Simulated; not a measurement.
# Thermal expansion of Ta

Ta (space group Im3̄m, No. 229), a = 3.254 Å. Computed with LDA phonons from the program in the quasi-harmonic approximation.

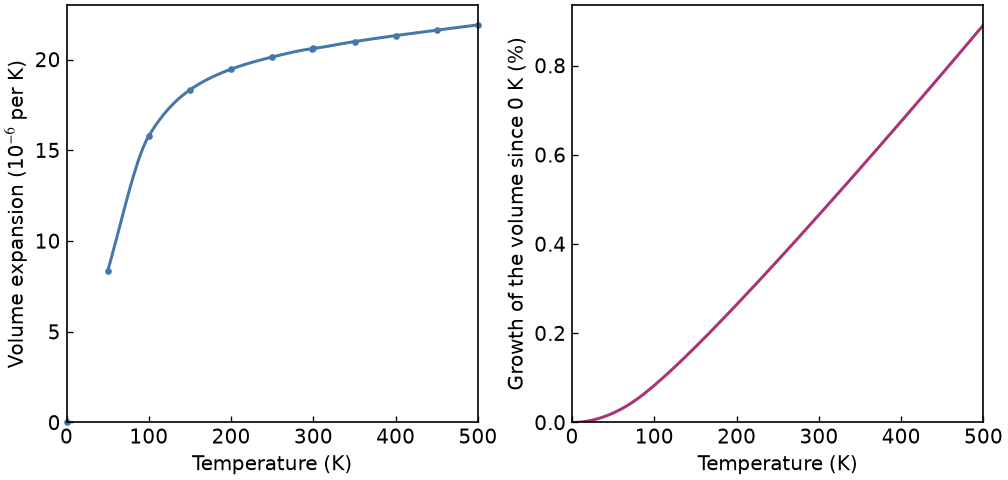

At 300 K the volume grows by 20.6 × 10⁻⁶ per kelvin, which is 6.9 × 10⁻⁶ for a length. From 0 to 500 K the volume grows by 0.89 % in all. These are quasi-harmonic values: phonons at several volumes, no other anharmonic effects.

The run (DFPT phonons and thermal expansion, LDA, Ta, 1 atom, k-mesh 20×20×20, cutoff 487.2 eV, q-mesh 4×4×4) took 9.2 min on 8 threads of Arm Neoverse V1, shared host.
